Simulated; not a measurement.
# C8N: geometry relaxation (part 1 of 3)

System: C8N (slab, 9 atoms in the cell).
Method: DFT PBEsol, scalar-relativistic, plane waves, PAW, no spin polarisation.

The structure derives from a Materials Project entry. The input holds or restrains some coordinates. Forces given for the steps count only the free coordinates. It belongs to a series of runs on one base structure; here: N put at a top C site. Figures and captions count atoms from 1; the log counts them from 0 in places.

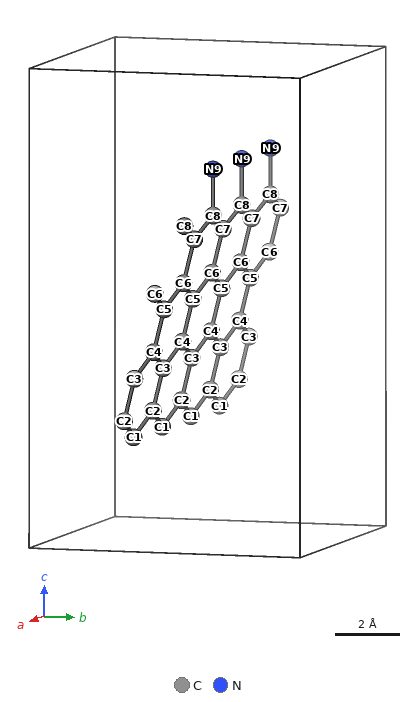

Fig. 1: The starting structure (ball-and-stick view of the 3 repeat of the cell, with the vacuum cut short, seen slightly off an axis; neighbours outside the cell are drawn fainter; atoms are numbered from 1 in the order of the input). An atom can appear more than once, as a periodic image. Near neighbours in the periodic cell (some may lie outside the picture): C has 2 C at 1.42 Å; C has 3 C at 1.38 to 1.47 Å; C has 2 C at 1.38 Å and 1 N at 1.48 Å; N has 1 C at 1.48 Å.

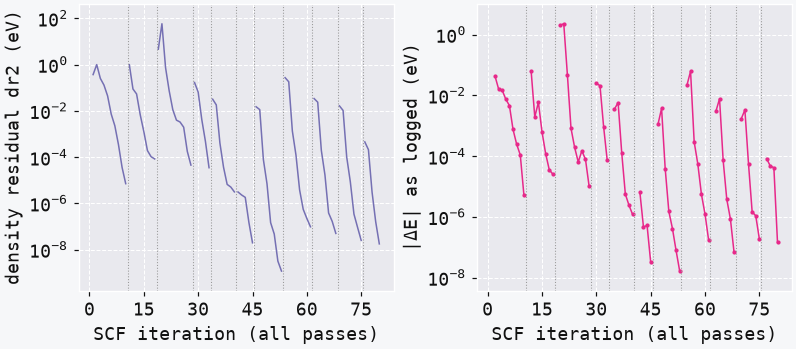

Fig. 2: Convergence of the self-consistent field: density residual dr2 and size of the energy change against the SCF iteration. The dotted lines part the SCF passes of the relaxation: geometry steps, rejected trials and re-solves on a re-selected basis. The 11 passes take 5 to 10 iterations each, 80 in all.

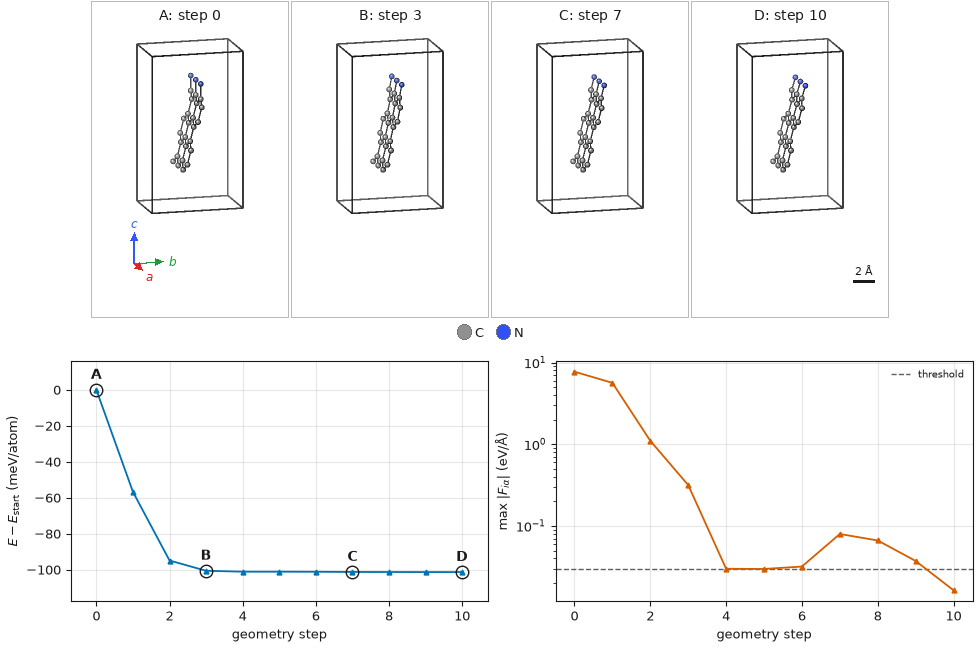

Fig. 3: Frames of the restrained relaxation (ball-and-stick view of the 3 repeat of the cell, with the vacuum cut short, seen slightly off an axis) above the curves, on which the letters mark them (the first geometry is step 0 here and step 1 in the log).

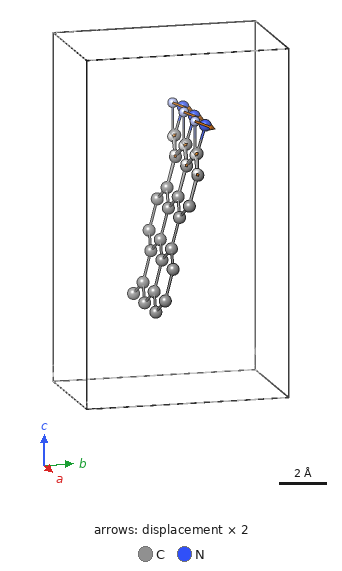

Fig. 4: Start (faint) and end (solid) with the displacements as orange arrows, magnified 2 times (ball-and-stick view of the 3 repeat of the cell, with the vacuum cut short, seen slightly off an axis). The atom that moves furthest is N9 (0.50 Å). By element the largest moves are N 0.50 Å, C 0.11 Å. The cell doesn't change. Distances before and after: C8–N9 1.480 → 1.287 Å, C6–C7 1.472 → 1.397 Å, C7–C8 1.376 → 1.448 Å, C4–C5 1.433 → 1.415 Å. Among the angles that change: C7–C8–C7 126.6° → 116.2°, C7–C8–N9 115.8° → 121.9°, C6–C7–C8 116.7° → 121.9°. After 10 geometry steps the energy has fallen by 101 meV per atom. Largest force component: 7.7 eV/Å at the start, 0.016 eV/Å at the end. (Atoms are counted from 1 in the order of the input.)

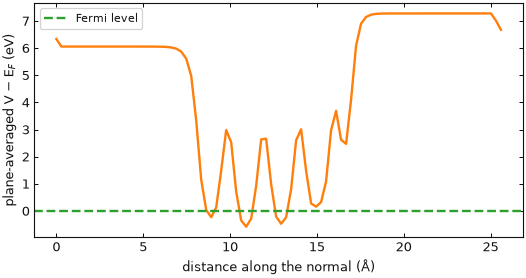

Fig. 5: Plane average of the electrostatic potential energy of an electron across the cell, from the Fermi level. The vacuum level lies 7.28 eV above the Fermi level on the upper side and 6.06 eV on the lower.

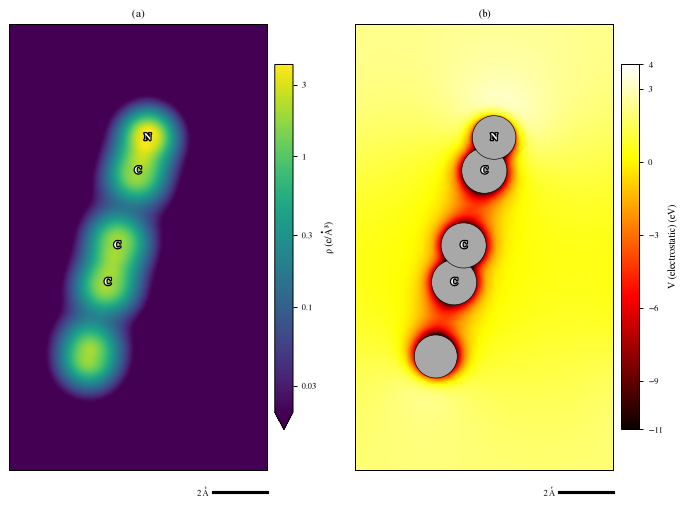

Fig. 6: (a) valence electron density; (b) electrostatic potential energy of an electron on the (100) plane of the calculation cell, a cut from vacuum to vacuum. Grey discs, where drawn, cover atomic cores. Atoms in the plane: C and N. C–N (1.29 Å): ρ is about 2.8 e/Å³ halfway. C–C (1.41 Å): ρ at the midpoint is about 2 e/Å³. The density dies away to nearly zero in the vacuum. The fields are those of the smooth PAW valence density.

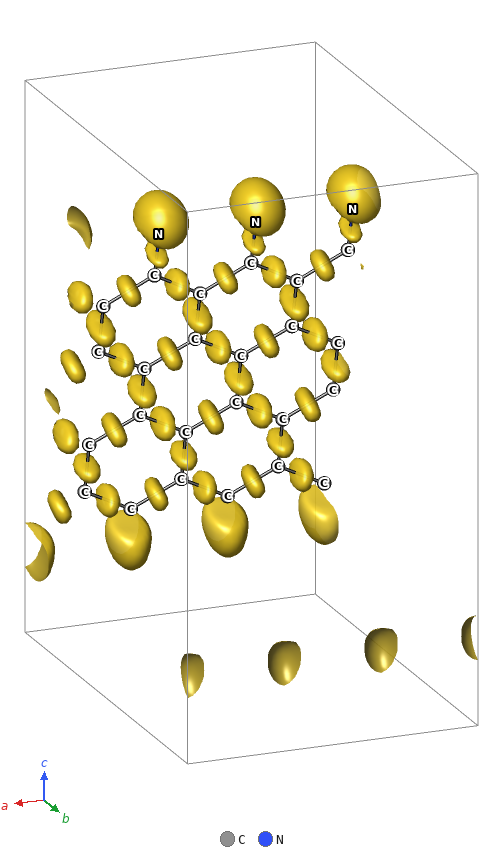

Fig. 7: Isosurface of the ELF at 0.85 (yellow), seen at an oblique angle. Core shells and regions of very low density are left out. Sticks mark near contacts. Values along the shortest contacts: C–N (1.29 Å): the ELF peaks at about 0.90 between the atoms (inside overlapping PAW spheres, so only a guide); a multiple bond by its length, whose ELF region spreads away from the axis.

The input and output of the run follow.

## Input
```yaml
crystal:
  lattice:
    - [2.4588140226, 0.0, 0.0]
    - [-1.2294070113, 8.7848638378, 0.0]
    - [0.0, 0.0, 25.8863084286]
  atoms:
    - { symbol: C, position: [0.039169795, 0.0783395899, 0.3283589092] }
    - { symbol: C, position: [0.5489622436, 0.0979244873, 0.3549610354] }
    - { symbol: C, position: [0.5685471411, 0.1370942823, 0.4081652878] }
    - { symbol: C, position: [0.0783395899, 0.1566791797, 0.4347674139] }
    - { symbol: C, position: [0.0983391784, 0.1966795992, 0.4884477305] }
    - { symbol: C, position: [0.608095928, 0.2161930128, 0.5144630883] }
    - { symbol: C, position: [0.6288531669, 0.2577115765, 0.5695621447] }
    - { symbol: C, position: [0.1376153453, 0.2752363902, 0.5927073673] }
    - { symbol: "N", position: [0.1376153453, 0.2752363902, 0.649880448] }
basis:
  ecutwfc: 420
kpoints:
  mp_grid: { grid: [12, 4, 1] }
hamiltonian:
  xc: pbesol
scf:
  occupations: { method: gaussian, width: 0.1 }
output:
  forces: true
  eigenvalues: true
  write_density: true
  write_potential: true
  elf: true
  volumetric_format: npy
relax:
  adjacent_minimum: "off"
  f_tol: 0.03
  max_steps: 70
  constraints: [{ sites: [0, 1, 2, 3] }]
efield:
  axis: 3
  dipole_correction: true
  ramp_width: 0.04
```

Launch command:
```bash
dft run input.yaml --threads 2 --pin off --max-ram 5120MiB --backend cpu --events-out ev --progress --plain --runs-dir out
```

## What the program printed
```
Warning: the atoms were moved onto the symmetric positions of the space group found under crystal.symmetry.tolerance 1.0e-5 (fractional; no operation is sought that the atoms, as they stand in a round, miss by more than twice it, and no atom is moved by as much as it), and the run uses the moved positions. Before a round's move an operation carried an atom to 8.81e-6 Å from where it should land, the largest such distance. Atom 7 (counting from 0) moved farthest, by 7.01e-6 Å; the longest move in fractions of the cell, of whichever atom, is 0.28 of the tolerance, in 1 round. To run the atoms as typed, lower crystal.symmetry.tolerance until the operations that they miss are no longer found, or set crystal.symmetry.detect: false (a key that needs symmetry detection or time reversal refuses this as the deck is read). The positions used, in the order of the run's atom list: position: [0.03916979495000007, 0.0783395899, 0.3283589092]; position: [0.54896224365, 0.0979244873, 0.3549610354]; position: [0.56854714115, 0.1370942823, 0.4081652878]; position: [0.0783395898500001, 0.1566791797, 0.4347674139]; position: [0.09833979960000007, 0.1966795992, 0.4884477305]; position: [0.6080965064, 0.2161930128, 0.5144630883]; position: [0.62885578825, 0.2577115765, 0.5695621447]; position: [0.1376181951, 0.2752363902, 0.5927073673]; position: [0.1376181951, 0.2752363902, 0.649880448];
Warning: crystal.symmetry: narrowed to the stabiliser of the k-point mesh — unitary ops 2 → 1; excluded 1 operation that carries a point of the 12×4×1 mesh (shift [0, 0, 0]) off the mesh (the run samples exactly the mesh kpoints.mp_grid names, as under crystal.symmetry.detect: false, and its converged state has the mesh's symmetry, not the crystal's; ε∞, the Born charges and the force constants of a linear response (`dielectric:` by the response, `phonons.method: dfpt`) are averaged over those of the crystal's operations that the state keeps within a tolerance, where `mesh_tensors`, `unaveraged_element` or `gamma_mean_max_change_ev_ang2` stands beside them; a row that `dielectric.field_direction` solves alone is averaged likewise, with nothing beside; a Γ-centred mesh of equal divisions is mapped onto itself by every operation and keeps the whole group, as does a half-shifted one under kpoints.further_shifts: images)
Engine: dft, x86_64-unknown-linux-gnu
Pseudopotentials: kind: paw
Pseudopotential: C, paw, valence charge 4, recommended cutoff 420 eV (normal), C.paw
Pseudopotential: N, paw, valence charge 5, recommended cutoff 420 eV (normal), N.paw
Functional definition: PBEsol
  exchange = pbesol_x
  correlation = pbesol_c
Crystal: 9 atoms, lattice volume = 559.153 Å³
Basis set: ecut = 420 eV, 10839 PW (Γ), exchange–correlation on 36×120×360 points (8 copies of the dense FFT grid, shifted against one another)
Bands: 28, of which v1, the nominal top of the filled ones, is band 19 counted from 1 (18 counted from 0)
Symmetry: 1 space group operations
k-points: 26 of 48 (time reversal used)
Non-local potential: C, projectors of the file, l = 0: 2, l = 1: 2, l = 2: 1
Non-local potential: N, projectors of the file, l = 0: 2, l = 1: 2, l = 2: 1
PAW form: soft (Blöchl's): semilocal exchange-correlation on the pseudo side does not see the compensation charge
PAW frozen core: C, regenerated for the run's functional, and the local potential with it (the file was generated under x = pbe(κ = 0.804, μ = 0.2195149727645171), c = pbe(β = 0.06672455060314922))
PAW frozen core: N, regenerated for the run's functional, and the local potential with it (the file was generated under x = pbe(κ = 0.804, μ = 0.2195149727645171), c = pbe(β = 0.06672455060314922))
PAW one-centre angular grid: C, 110 points (default); XC on 64 Gauss nodes
PAW one-centre angular grid: N, 110 points (default); XC on 64 Gauss nodes
Initial density: superposition of atomic densities (neutral atoms: chi_scale 0, normalization atom), corrected by the library's trained network
Initial wavefunctions: pseudopotential atomic-orbital guess
Functional: x = pbesol(κ = 0.804, μ = 0.12345679012345678), c = pbesol(β = 0.046)
```

The PBEsol relaxation behind this (9 atoms in its input) took 2.3 min of wall time on 2 threads of Intel Xeon 6975P-C (Granite Rapids), with a peak memory of 0.88 GiB. The host was shared, and the program was a development build.
